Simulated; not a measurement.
# AlBH (doublet): one geometry, many settings at a displaced geometry (v1)

Aim: run AlBH (doublet) at one geometry under a spread of methods and options, and see what each costs and gives.

The runs use an electronic-structure code, Gaussian basis; the settings change from run to run.

18 further runs of the same task are left out: 3 that didn't finish, 15 set aside as unsound or not needed. Runs told in other sessions of the task aren't counted.

**1. The geometry**

The geometry is a PBE0/def2-TZVP stationary point (not a proven minimum) with its atoms shifted at random (size 0.040 Å).

3 atoms, charge 0, spin multiplicity 2.

Atoms are counted from 1 here; the program's logs count them from 0.

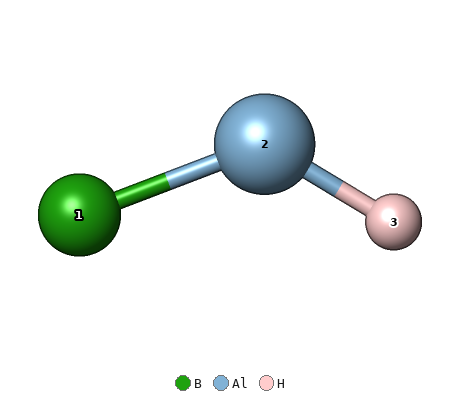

The geometry (boron green, aluminium light blue, hydrogen pink); atoms are numbered from 1 in the order of the file.

**2. HF (UHF)/STO-3G**

Input file in.yaml:

```yaml
crystal:
  periodic: [false, false, false]
  atoms:
    - {symbol: B, position_ang: [-0.000645, -0.128695, 1.525075]}
    - {symbol: Al, position_ang: [-0.001478, 0.090767, -0.549327]}
    - {symbol: H, position_ang: [0.046486, -1.049393, -1.652760]}
basis:
  gaussian: {orbitals: STO-3G, fitting: {mean_field: def2-universal-jkfit}, point_charges: [{charge: 0.50, position_ang: [4.898, -0.153, 0.997]}]}
magnetization: {spin_polarized: true, initial_magnetization: 1}
hamiltonian: {xc: hf}
accuracy: high
scf: {lower_state_search: off}
output: {forces: true, orbitals: {seedname: orbitals}}
```

Command:

```
> dft run in.yaml --threads 1 --pin off --events-out ev --progress --plain --max-ram 2393MiB
```

The log of the run:

```text
Functional definition: HF
  name "HF"
  cite "Fock, Z. Phys. 61, 126 (1930) doi:10.1007/BF01340294"
  parent pbe
  exchange = exact_x
  correlation = 0
these checks for a lower state are left out or cut short: stability, starts, cluster_reference, orbital_swaps, neighbouring_geometries, increment
221 factors; integrals over basis functions are off by at most 7.0e-3 eV
mean field evaluation 1: about -7174.3039 eV, gradient 7.3e0 eV
mean field evaluation 2: about -7174.9630 eV, gradient 2.2e0 eV
mean field evaluation 4: about -7175.1845 eV, gradient 1.4e0 eV
mean field evaluation 8: about -7175.6361 eV, gradient 1.5e0 eV
mean field evaluation 16: about -7175.7224 eV, gradient 1.3e-8 eV
mean field -7175.72243820 eV, -263.7029357246 hartree, gradient 1.3e-8 eV, S^2 1.367744; 0 other end points of the search recorded, 0 dependent functions left out
the calculation of the forces begins
reference -7175.72243820 eV, -263.7029357246 hartree; 10, 9 occupied and 5, 6 virtual orbitals, 221 factors
Total energy: -7175.72243820 eV, -263.7029357246 hartree
Atom 0 at    -0.000645    -0.128695     1.525075 Å, force     0.059729    -0.270652    -0.557300 eV/Å
Atom 1 at    -0.001478     0.090767    -0.549327 Å, force    -0.054033    -0.667855    -0.984481 eV/Å
Atom 2 at     0.046486    -1.049393    -1.652760 Å, force    -0.027092     0.945149     1.518408 eV/Å
Dipole moment:    -0.061829     0.242867    -0.179994 e Å
Checks for a lower state left out: stability, starts, cluster_reference, orbital_swaps, neighbouring_geometries, increment
```

Run time: 0.12 s. Hardware: 1 thread of AMD EPYC 7B13, shared host.

From the report: ⟨S²⟩ of the determinant 1.368 (pure doublet: 0.75). The determinant of HF (⟨S²⟩ 1.37) is far from a pure spin state, so its energy mixes those of several spin states; that is harmless only where they are near-degenerate.

**3. NEVPT4(SD)(3,9)/6-31G**

Input file in.yaml:

```yaml
crystal:
  periodic: [false, false, false]
  atoms:
    - {symbol: B, position_ang: [-0.000645, -0.128695, 1.525075]}
    - {symbol: Al, position_ang: [-0.001478, 0.090767, -0.549327]}
    - {symbol: H, position_ang: [0.046486, -1.049393, -1.652760]}
basis:
  gaussian: {orbitals: 6-31G}
magnetization: {spin_polarized: false, initial_magnetization: 1}
correlation: {method: fic_nevpt4_sd, electrons: outside_noble_gas, active_space: {window: {electrons: 3, orbitals: 9}}}
```

The command is unchanged.

The log of the run:

```text
Functional definition: HF
  name "HF"
  cite "Fock, Z. Phys. 61, 126 (1930) doi:10.1007/BF01340294"
  parent pbe
  exchange = exact_x
  correlation = 0
296 factors; integrals over basis functions are off by at most 1.5e-4 eV
mean field evaluation 1: about -7262.8423 eV, gradient 8.6e0 eV
mean field evaluation 2: about -7262.8609 eV, gradient 8.7e0 eV
mean field evaluation 4: about -7263.6692 eV, gradient 1.4e0 eV
mean field evaluation 8: about -7263.7004 eV, gradient 2.3e-1 eV
mean field evaluation 16: about -7263.7070 eV, gradient 1.7e-6 eV
mean field evaluation 32: about -7261.5213 eV, gradient 1.4e1 eV
mean field evaluation 64: about -7262.6325 eV, gradient 6.0e-2 eV
mean field evaluation 96: about -7261.5213 eV, gradient 1.4e1 eV
mean field evaluation 128: about -7263.7070 eV, gradient 7.5e-3 eV
mean field evaluation 160: about -7263.9000 eV, gradient 1.1e0 eV
mean field evaluation 192: about -7263.7070 eV, gradient 8.4e-6 eV
mean field -7263.99331915 eV, -266.9468307673 hartree, gradient 3.7e-6 eV, S^2 0.750000; 14 other end points of the search recorded, 0 dependent functions left out
reference -7263.99331915 eV, -266.9468307673 hartree; 10, 9 occupied and 14, 15 virtual orbitals, 296 factors
state -7265.41264019 eV, -266.9989898534 hartree
state -7265.41264019 eV, -266.9989898534 hartree; corrected -7267.06571640 eV, -267.0597392837 hartree
Total energy: -7267.06571640 eV, -267.0597392837 hartree
```

It took 3.8 s on 1 thread of AMD EPYC 7B13, shared host; peak memory 0.31 GiB.

From the report: 162 determinants; active occupations 1.68, 0.96, 0.29, 0.04, 0.02, 0.00, 0.00, 0.00, 0.00.

**4. HF (UHF)/cc-pVDZ**

Input file in.yaml:

```yaml
crystal:
  periodic: [false, false, false]
  atoms:
    - {symbol: B, position_ang: [-0.000645, -0.128695, 1.525075]}
    - {symbol: Al, position_ang: [-0.001478, 0.090767, -0.549327]}
    - {symbol: H, position_ang: [0.046486, -1.049393, -1.652760]}
basis:
  gaussian: {orbitals: cc-pVDZ}
magnetization: {spin_polarized: true, initial_magnetization: 1}
hamiltonian: {xc: hf}
output: {forces: true, orbitals: {seedname: orbitals}}
```

The command is unchanged.

The log of the run:

```text
Functional definition: HF
  name "HF"
  cite "Fock, Z. Phys. 61, 126 (1930) doi:10.1007/BF01340294"
  parent pbe
  exchange = exact_x
  correlation = 0
357 factors; integrals over basis functions are off by at most 1.1e-3 eV
mean field evaluation 1: about -7264.2417 eV, gradient 6.1e0 eV
mean field evaluation 2: about -7264.2651 eV, gradient 6.2e0 eV
mean field evaluation 4: about -7264.9444 eV, gradient 1.0e0 eV
mean field evaluation 8: about -7264.9841 eV, gradient 4.9e-1 eV
mean field evaluation 16: about -7266.0882 eV, gradient 1.2e-3 eV
mean field evaluation 32: about -7266.0856 eV, gradient 1.8e-1 eV
mean field evaluation 64: about -7265.6127 eV, gradient 2.8e0 eV
mean field evaluation 96: about -7265.1626 eV, gradient 4.0e0 eV
mean field evaluation 128: about -7263.9998 eV, gradient 8.3e-1 eV
mean field evaluation 160: about -7264.3799 eV, gradient 6.4e0 eV
mean field evaluation 192: about -7264.8908 eV, gradient 1.5e0 eV
mean field evaluation 224: about -7264.9757 eV, gradient 6.9e-2 eV
mean field evaluation 256: about -7266.0882 eV, gradient 1.1e-5 eV
mean field -7266.08816661 eV, -267.0238149913 hartree, gradient 1.1e-5 eV, S^2 1.667603; 7 other end points of the search recorded, 0 dependent functions left out
the calculation of the forces begins
reference -7266.08816661 eV, -267.0238149913 hartree; 10, 9 occupied and 27, 28 virtual orbitals, 357 factors
Total energy: -7266.08816661 eV, -267.0238149913 hartree
Atom 0 at    -0.000645    -0.128695     1.525075 Å, force     0.005876    -0.165572     0.136332 eV/Å
Atom 1 at    -0.001478     0.090767    -0.549327 Å, force    -0.013280     0.365582    -0.217765 eV/Å
Atom 2 at     0.046486    -1.049393    -1.652760 Å, force     0.007404    -0.200010     0.081433 eV/Å
Dipole moment:    -0.002710     0.082242    -0.124487 e Å
```

Wall time 0.82 s (1 thread of AMD EPYC 7B13, shared host).

From the report: ⟨S²⟩ of the determinant 1.668 (pure doublet: 0.75). The determinant of HF (⟨S²⟩ 1.67) is far from a pure spin state, so its energy mixes those of several spin states; that is harmless only where they are near-degenerate.

**5. NEVPT2(1,8)/6-31G**

Input file in.yaml:

```yaml
crystal:
  periodic: [false, false, false]
  atoms:
    - {symbol: B, position_ang: [-0.000645, -0.128695, 1.525075]}
    - {symbol: Al, position_ang: [-0.001478, 0.090767, -0.549327]}
    - {symbol: H, position_ang: [0.046486, -1.049393, -1.652760]}
basis:
  gaussian: {orbitals: 6-31G}
magnetization: {spin_polarized: false, initial_magnetization: 1}
correlation: {method: sc_nevpt2, electrons: outside_noble_gas, active_space: {window: {electrons: 1, orbitals: 8}, states: [{multiplicity: 2, weights: [1, 1, 0.5]}]}}
scf: {lower_state_search: light}
```

The command is unchanged.

The log of the run:

```text
Functional definition: HF
  name "HF"
  cite "Fock, Z. Phys. 61, 126 (1930) doi:10.1007/BF01340294"
  parent pbe
  exchange = exact_x
  correlation = 0
509 factors; integrals over basis functions are off by at most 1.6e-7 eV
mean field evaluation 1: about -7262.8617 eV, gradient 8.7e0 eV
mean field evaluation 2: about -7262.8645 eV, gradient 8.7e0 eV
mean field evaluation 4: about -7263.6698 eV, gradient 1.4e0 eV
mean field evaluation 8: about -7263.7070 eV, gradient 6.2e-2 eV
mean field evaluation 16: about -7263.7317 eV, gradient 2.5e-1 eV
mean field evaluation 32: about -7263.7073 eV, gradient 3.0e-1 eV
mean field evaluation 64: about -7263.4570 eV, gradient 4.7e0 eV
mean field evaluation 96: about -7263.5654 eV, gradient 3.6e0 eV
mean field evaluation 128: about -7262.9023 eV, gradient 1.9e0 eV
mean field -7263.99338291 eV, -266.9468331105 hartree, gradient 1.9e-6 eV, S^2 0.750000; 14 other end points of the search recorded, 0 dependent functions left out
reference -7263.99338291 eV, -266.9468331105 hartree; 10, 9 occupied and 14, 15 virtual orbitals, 509 factors
state -7263.89621736 eV, -266.9432623424 hartree
state -7263.69541786 eV, -266.9358830968 hartree
state -7262.02189492 eV, -266.8743822632 hartree
state -7263.89621736 eV, -266.9432623424 hartree; corrected -7265.79329161 eV, -267.0129785352 hartree
state -7263.69541786 eV, -266.9358830968 hartree; corrected -7265.82095739 eV, -267.0139952339 hartree
state -7262.02189492 eV, -266.8743822632 hartree; corrected -7263.87816883 eV, -266.9425990711 hartree
WARN: 5 active orbitals are nearly empty or full. The corrections depend on them more than the energy does, and are more stable in an active space without them
Total energy: -7265.42133337 eV, -266.9993093219 hartree
```

Wall time 1 s (1 thread of AMD EPYC 7B13, shared host).

From the report: 5 determinants; active occupations (of the averaged states) 0.40, 0.40, 0.20, 0.00, 0.00, 0.00, 0.00, 0.00. The report marks this result as in doubt.

**6. NEVPT4(SD)(3,2)/6-31G**

Input file in.yaml:

```yaml
crystal:
  periodic: [false, false, false]
  atoms:
    - {symbol: B, position_ang: [-0.000645, -0.128695, 1.525075]}
    - {symbol: Al, position_ang: [-0.001478, 0.090767, -0.549327]}
    - {symbol: H, position_ang: [0.046486, -1.049393, -1.652760]}
basis:
  gaussian: {orbitals: 6-31G}
magnetization: {spin_polarized: false, initial_magnetization: 1}
correlation: {method: fic_nevpt4_sd, electrons: outside_noble_gas, active_space: {window: {electrons: 3, orbitals: 2}, states: [{multiplicity: 2, weights: [1, 0.5]}], root: 0}}
accuracy: high
scf: {lower_state_search: off}
```

Same command.

The log of the run:

```text
Functional definition: HF
  name "HF"
  cite "Fock, Z. Phys. 61, 126 (1930) doi:10.1007/BF01340294"
  parent pbe
  exchange = exact_x
  correlation = 0
these checks for a lower state are left out or cut short: stability, starts, cluster_reference, orbital_swaps, neighbouring_geometries, increment
531 factors; integrals over basis functions are off by at most 3.8e-9 eV
mean field evaluation 1: about -7262.8614 eV, gradient 8.7e0 eV
mean field evaluation 2: about -7262.8645 eV, gradient 8.7e0 eV
mean field evaluation 4: about -7263.6699 eV, gradient 1.4e0 eV
mean field evaluation 8: about -7263.7070 eV, gradient 6.1e-2 eV
mean field evaluation 16: about -7263.7071 eV, gradient 8.5e-8 eV
mean field -7263.70711046 eV, -266.9363127919 hartree, gradient 8.5e-8 eV, S^2 0.750000; 0 other end points of the search recorded, 0 dependent functions left out
reference -7263.70711046 eV, -266.9363127919 hartree; 10, 9 occupied and 14, 15 virtual orbitals, 531 factors
state -7263.89979494 eV, -266.9433938158 hartree
state -7262.37229983 eV, -266.8872594060 hartree
state -7263.89979494 eV, -266.9433938158 hartree; corrected -7266.73735217 eV, -267.0476721206 hartree
state -7262.37229983 eV, -266.8872594060 hartree; corrected -7265.45896921 eV, -267.0006924135 hartree
Total energy: -7266.73735217 eV, -267.0476721206 hartree
Checks for a lower state left out: stability, starts, cluster_reference, orbital_swaps, neighbouring_geometries, increment
```

It took 0.54 s on 1 thread of AMD EPYC 7B13, shared host.

From the report: 2 determinants; active occupations (of the averaged states) 1.67, 1.33.

**7. MRCISD+Q(relaxed)(1,8)/6-31G**

Input file in.yaml:

```yaml
crystal:
  periodic: [false, false, false]
  atoms:
    - {symbol: B, position_ang: [-0.000645, -0.128695, 1.525075]}
    - {symbol: Al, position_ang: [-0.001478, 0.090767, -0.549327]}
    - {symbol: H, position_ang: [0.046486, -1.049393, -1.652760]}
basis:
  gaussian: {orbitals: 6-31G}
magnetization: {spin_polarized: false, initial_magnetization: 1}
correlation: {method: fic_mrcisd_q_relaxed, electrons: outside_noble_gas, active_space: {window: {electrons: 1, orbitals: 8}}}
scf: {lower_state_search: light}
```

Launched as before.

The log of the run:

```text
Functional definition: HF
  name "HF"
  cite "Fock, Z. Phys. 61, 126 (1930) doi:10.1007/BF01340294"
  parent pbe
  exchange = exact_x
  correlation = 0
296 factors; integrals over basis functions are off by at most 1.5e-4 eV
mean field evaluation 1: about -7262.8423 eV, gradient 8.6e0 eV
mean field evaluation 2: about -7262.8609 eV, gradient 8.7e0 eV
mean field evaluation 4: about -7263.6692 eV, gradient 1.4e0 eV
mean field evaluation 8: about -7263.7004 eV, gradient 2.3e-1 eV
mean field evaluation 16: about -7263.7070 eV, gradient 1.7e-6 eV
mean field evaluation 32: about -7261.5213 eV, gradient 1.4e1 eV
mean field evaluation 64: about -7262.6325 eV, gradient 6.0e-2 eV
mean field evaluation 96: about -7261.5213 eV, gradient 1.4e1 eV
mean field evaluation 128: about -7263.7070 eV, gradient 7.5e-3 eV
mean field evaluation 160: about -7263.9000 eV, gradient 1.1e0 eV
mean field evaluation 192: about -7263.7070 eV, gradient 8.4e-6 eV
mean field -7263.99331915 eV, -266.9468307673 hartree, gradient 3.7e-6 eV, S^2 0.750000; 14 other end points of the search recorded, 0 dependent functions left out
reference -7263.99331915 eV, -266.9468307673 hartree; 10, 9 occupied and 14, 15 virtual orbitals, 296 factors
state -7263.99331915 eV, -266.9468307673 hartree
contracted CI cycle   1: correlation 0.00000000 eV, 0.0000000000 hartree, residual 8.79e0 eV
contracted CI cycle   2: correlation -2.38022705 eV, -0.0874717308 hartree, residual 2.46e0 eV
contracted CI cycle   3: correlation -2.65851487 eV, -0.0976986196 hartree, residual 1.14e0 eV
contracted CI cycle   4: correlation -2.71262577 eV, -0.0996871583 hartree, residual 5.18e-1 eV
contracted CI cycle   5: correlation -2.72428621 eV, -0.1001156715 hartree, residual 2.68e-1 eV
contracted CI cycle   6: correlation -2.72751095 eV, -0.1002341785 hartree, residual 1.27e-1 eV
contracted CI cycle   7: correlation -2.72822064 eV, -0.1002602591 hartree, residual 6.58e-2 eV
contracted CI cycle   8: correlation -2.72843763 eV, -0.1002682337 hartree, residual 3.45e-2 eV
contracted CI cycle   9: correlation -2.72849765 eV, -0.1002704391 hartree, residual 1.76e-2 eV
contracted CI cycle  10: correlation -2.72851466 eV, -0.1002710645 hartree, residual 1.07e-2 eV
contracted CI cycle  11: correlation -2.72852054 eV, -0.1002712803 hartree, residual 5.72e-3 eV
contracted CI cycle  12: correlation -2.72852213 eV, -0.1002713387 hartree, residual 2.75e-3 eV
contracted CI cycle  13: correlation -2.72852252 eV, -0.1002713531 hartree, residual 1.45e-3 eV
contracted CI cycle  14: correlation -2.72852261 eV, -0.1002713564 hartree, residual 6.28e-4 eV
state -7263.99331915 eV, -266.9468307673 hartree; corrected -7267.14401554 eV, -267.0626167240 hartree
WARN: 7 active orbitals are nearly empty or full. The corrections depend on them more than the energy does, and are more stable in an active space without them
Total energy: -7267.14401554 eV, -267.0626167240 hartree
```

Wall time 2.3 s (1 thread of AMD EPYC 7B13, shared host).

From the report: 5 determinants; active occupations 1.00, 0.00, 0.00, 0.00, 0.00, 0.00, 0.00, 0.00. The report marks this result as in doubt.

**8. MP2 on ROHF/6-31G**

Changes to in.yaml since step 7:

```diff
@@ -9,3 +9,2 @@
 magnetization: {spin_polarized: false, initial_magnetization: 1}
-correlation: {method: fic_mrcisd_q_relaxed, electrons: outside_noble_gas, active_space: {window: {electrons: 1, orbitals: 8}}}
-scf: {lower_state_search: light}
+correlation: {method: mp2, electrons: all}
```

Same command.

The log of the run:

```text
Functional definition: HF
  name "HF"
  cite "Fock, Z. Phys. 61, 126 (1930) doi:10.1007/BF01340294"
  parent pbe
  exchange = exact_x
  correlation = 0
296 factors; integrals over basis functions are off by at most 1.5e-4 eV
mean field evaluation 1: about -7262.8423 eV, gradient 8.6e0 eV
mean field evaluation 2: about -7262.8609 eV, gradient 8.7e0 eV
mean field evaluation 4: about -7263.6692 eV, gradient 1.4e0 eV
mean field evaluation 8: about -7263.7004 eV, gradient 2.3e-1 eV
mean field evaluation 16: about -7263.7070 eV, gradient 1.7e-6 eV
mean field evaluation 32: about -7261.5213 eV, gradient 1.4e1 eV
mean field evaluation 64: about -7262.6325 eV, gradient 6.0e-2 eV
mean field evaluation 96: about -7261.5213 eV, gradient 1.4e1 eV
mean field evaluation 128: about -7263.7070 eV, gradient 7.5e-3 eV
mean field evaluation 160: about -7263.9000 eV, gradient 1.1e0 eV
mean field evaluation 192: about -7263.7070 eV, gradient 8.4e-6 eV
mean field -7263.99331915 eV, -266.9468307673 hartree, gradient 3.7e-6 eV, S^2 0.750000; 14 other end points of the search recorded, 0 dependent functions left out
unrestricted determinant -7264.93338054 eV, -266.9813773862 hartree, S^2 1.6652
reference -7263.99331915 eV, -266.9468307673 hartree; 10, 9 occupied and 14, 15 virtual orbitals, 296 factors
second order -2.08715108 eV of doubles, -0.02322881 eV of singles
Total energy: -7266.10369905 eV, -267.0243857980 hartree
```

It took 0.6 s on 1 thread of AMD EPYC 7B13, shared host.

**9. NEVPT2(13,8)/6-31G**

Changes to in.yaml since step 8:

```diff
@@ -7,4 +7,5 @@
 basis:
-  gaussian: {orbitals: 6-31G}
+  gaussian: {orbitals: 6-31G, fitting: {mean_field: def2-universal-jkfit}}
 magnetization: {spin_polarized: false, initial_magnetization: 1}
-correlation: {method: mp2, electrons: all}
+correlation: {method: sc_nevpt2, electrons: all, active_space: {window: {electrons: 13, orbitals: 8}}}
+accuracy: high
```

Same command.

The log of the run:

```text
Functional definition: HF
  name "HF"
  cite "Fock, Z. Phys. 61, 126 (1930) doi:10.1007/BF01340294"
  parent pbe
  exchange = exact_x
  correlation = 0
221 factors; integrals over basis functions are off by at most 9.8e-2 eV
mean field evaluation 1: about -7262.8651 eV, gradient 8.7e0 eV
mean field evaluation 2: about -7263.4827 eV, gradient 6.2e0 eV
mean field evaluation 4: about -7263.6958 eV, gradient 5.4e-1 eV
mean field evaluation 8: about -7263.7070 eV, gradient 6.5e-7 eV
mean field evaluation 16: about -7263.9935 eV, gradient 5.0e-5 eV
mean field evaluation 32: about -7259.9650 eV, gradient 5.7e0 eV
mean field evaluation 64: about -7262.9383 eV, gradient 4.0e0 eV
mean field evaluation 96: about -7263.7029 eV, gradient 1.8e-1 eV
mean field -7263.99350800 eV, -266.9468377073 hartree, gradient 8.6e-9 eV, S^2 0.750000; 14 other end points of the search recorded, 0 dependent functions left out
reference -7263.99350800 eV, -266.9468377073 hartree; 10, 9 occupied and 14, 15 virtual orbitals, 221 factors
state -7265.08986610 eV, -266.9871281246 hartree
state -7265.08986610 eV, -266.9871281246 hartree; corrected -7265.98227237 eV, -267.0199234500 hartree
state -7264.43297846 eV, -266.9629879487 hartree
state -7264.43297846 eV, -266.9629879487 hartree; corrected -7265.61126903 eV, -267.0062893288 hartree
state -7265.08986610 eV, -266.9871281246 hartree; corrected -7265.98227237 eV, -267.0199234500 hartree
WARN: 3 active orbitals are nearly empty or full. The corrections depend on them more than the energy does, and are more stable in an active space without them
Total energy: -7265.98227237 eV, -267.0199234500 hartree
```

Wall time 1.9 s (1 thread of AMD EPYC 7B13, shared host).

From the report: 224 determinants; active occupations 2.00, 2.00, 2.00, 2.00, 1.99, 1.74, 1.01, 0.25. The report marks this result as in doubt.

(Continued in part 2 of 2.)
